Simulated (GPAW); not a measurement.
The O K edge of atom 5 in TiZnO3 (R-3), with 1 Ti at 1.89 Å, 1 Zn at 2.05 Å, 1 Ti at 2.11 Å and 1 Zn at 2.26 Å (4-fold, site symmetry 1), was computed in 2 ways: full core hole (charged cell) and no core hole. Program and functional: GPAW, LDA, Gaussian full width 0.9 eV up to 4 eV, rising linearly to 3.5 eV at 25 eV; cells of 10 and 30 atoms (the run without a hole in the smaller).

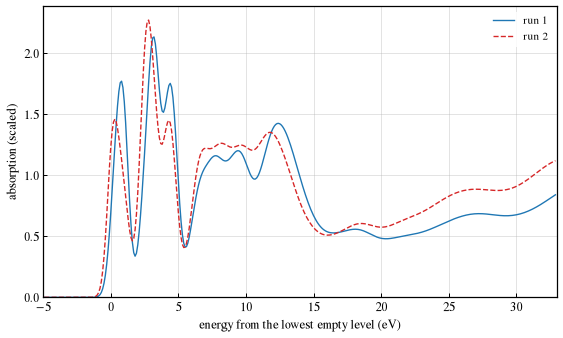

Each run is counted from its own lowest empty level or Fermi level and scaled to a mean of 1 over its first 20 eV.

**Question.** Which run is which?

Run 1: no core hole (area from −2 to 6 eV 7.5, main maxima 0.8 eV (1.77), 3.2 eV (2.13), 4.4 eV (1.75) and 12.4 eV (1.43)). Run 2: full core hole (charged cell) (area from −2 to 6 eV 7.5, main maxima 0.3 eV (1.46), 2.8 eV (2.27), 4.3 eV (1.45) and 11.8 eV (1.35)). With each curve scaled to its own mean, the area from −2 to 6 eV with the hole is 7.5 against 7.5, and the centre of weight from −1 to 20 eV moves by -0.1 eV (first and strongest maxima below 20 eV: 0.8 eV (1.77), 3.2 eV (2.13) and 4.4 eV (1.75) without the hole, 0.3 eV (1.46), 2.8 eV (2.27) and 4.3 eV (1.45) with it); the shape changes all the same, by 24 % r.m.s.

Wall times of the underlying runs (GPAW, LDA, TiZnO3, cutoff 500 eV), all on 4 MPI ranks of Intel Xeon 6975P-C (Granite Rapids), shared host:

| run | atoms | k-mesh | spectrum's k-mesh | empty bands | core hole | wall time |
| --- | --- | --- | --- | --- | --- | --- |
| SCF | 10 | 5×5×5 | – | – | – | 64 s |
| core-level spectrum | 10 | 5×5×5 | 4×4×4 | 77 | – | 1.9 min |
| core-level spectrum | 30 | 3×2×2 | 3×3×2 | 223 | FCH | 5.4 min |

[Hosts, paths, dates, database ids (printed as entryN), source tags and the programs' standing remarks are cut or masked in the printed files.]

[Lists of maxima count a maximum above −3 eV only where it reaches 4 % of the highest in the window and stands out from its surroundings by 2 % of it (1.5 % where it reaches 55 %); shoulders and weaker maxima are passed over, and of the rest the first, up to two pre-edge ones and the few strongest are named.]
